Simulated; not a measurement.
# Density of states of AlP

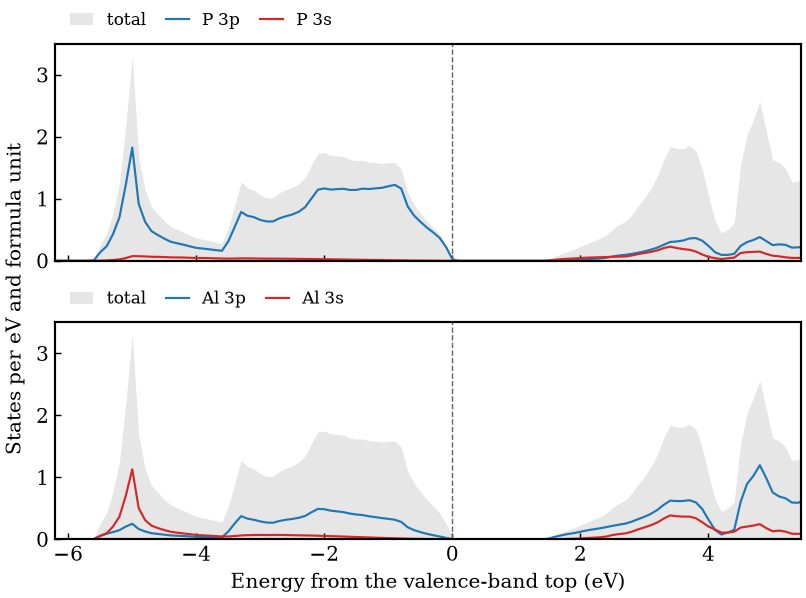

AlP, cubic, space group F4̄3m (No. 216), a = 5.451 Å. Computed with LDA (a plane-wave cutoff of 420 eV and 10 × 10 × 10 k-points); the density of states was taken on 16 × 16 × 16 k-points. Zero is the top of the valence band.

At the top of the valence band, within 1 eV of its edge, the states are mostly P 3p (80 %) with Al 3p (17 %). Above the gap of 1.4 eV, the first 1.5 eV of empty states are a mix of Al 3p (44 %), P 3s (14 %) and Al 3s (13 %). The tallest filled peak in the plot stands near −5.0 eV and is a mix of P 3p (56 %) and Al 3s (31 %).

LDA as a rule gives too small a gap.

The run (SCF, bands and DOS, LDA, AlP, 2 atoms, k-mesh 10×10×10, cutoff 420 eV, dense mesh 16×16×16) took 4.5 s on 2 threads of Arm Neoverse V2, shared host.
